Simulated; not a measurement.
# Charge states of I_F in Rb₂SiF₆

I on an F site (I_F) in Rb₂SiF₆ (Fm3̄m), in a supercell of 72 atoms, by LDA. Formation energies are given with chemical potentials of the pure elements. For F that is the F-rich limit. Other conditions shift all charge states alike, by an amount that depends on the compounds of I too. Each straight piece belongs to one charge state, whose charge is the slope; dots mark the transition levels.

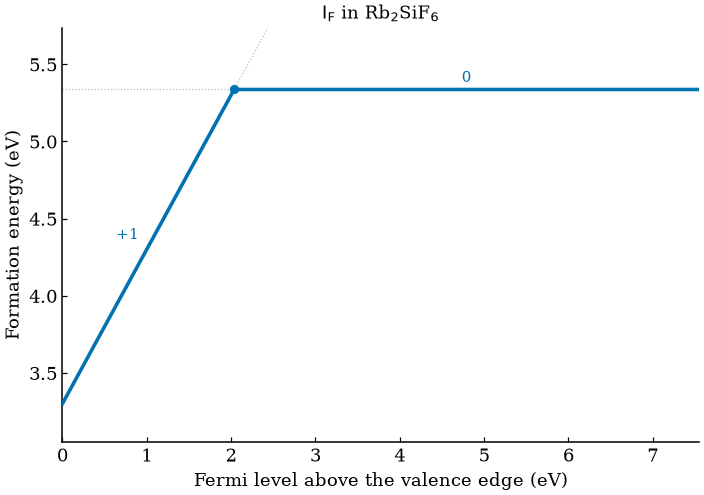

**Which charge state is the lowest with the Fermi level 3.0 eV above the valence edge, and what does the defect cost there?** 0, at 5.34 eV.

**Where is the level ε(+1/0)?** 2.04 eV above the valence edge, which is 5.52 eV below the conduction edge.

**Does it act as a donor or an acceptor when the Fermi level is in the middle of the gap?** Neither: it is neutral there.

Charge states from +1 to −1 were run. In charge state −1 carriers would sit in a band of the host, so it is left out. Charged states carry corrections for the periodic images and the potential's zero, of up to 0.70 eV. LDA gives a gap of 7.55 eV, probably less than the measured one, and it can misplace deep levels by an eV or more. The chemical potential of I is that of the pure element; where a compound with the host's elements holds it more firmly, the true limit is lower, which raises all these energies alike and leaves the levels alone. The host's structure is taken as given; whether Rb₂SiF₆ has it at room conditions isn't tested.

Values given without a source come from calculations.

Wall times in the study that this comes from, which may hold more runs than are used here, all on 4 threads of Arm Neoverse V2, shared host:

| run | level | formula | atoms | charge | k-mesh | cutoff | wall time |
| --- | --- | --- | --- | --- | --- | --- | --- |
| cell relaxation | LDA | Rb2SiF6 | 9 | 0 | 6×6×6 | 420 eV | 8.3 s |
| DFPT phonons | LDA | Rb2SiF6 | 9 | 0 | 5×5×5 | 420 eV | 67 s |
| relaxation of atoms | LDA, spin-polarised | Rb16Si8IF47 | 72 | -1 | 1×1×1 | 420 eV | 4.1 min |
| relaxation of atoms | LDA | Rb16Si8IF47 | 72 | 0 | 1×1×1 | 420 eV | 2 min |
| relaxation of atoms | LDA, spin-polarised | Rb16Si8IF47 | 72 | +1 | 1×1×1 | 420 eV | 10 min |
| relaxation of atoms | LDA | Rb2SiF6 | 9 | 0 | 2×2×2 | 420 eV | 0.76 s |
| SCF and fields at the nuclei | LDA, spin-polarised | Rb16Si8IF47 | 72 | -1 | 1×1×1 | 420 eV | 72 s |
| SCF | LDA | Rb16Si8IF47 | 72 | 0 | 1×1×1 | 420 eV | 32 s |
| SCF and fields at the nuclei | LDA, spin-polarised | Rb16Si8IF47 | 72 | +1 | 1×1×1 | 420 eV | 79 s |
| SCF and bands | LDA | Rb2SiF6 | 9 | 0 | 2×2×2 | 420 eV | 4.3 s |
| place-levels (post-processing) | LDA | Rb16Si8IF47 | 72 | 0 | – | – | 0.19 s |

Each time is that of one step. Some steps read the files of earlier runs, which need not all be listed here.
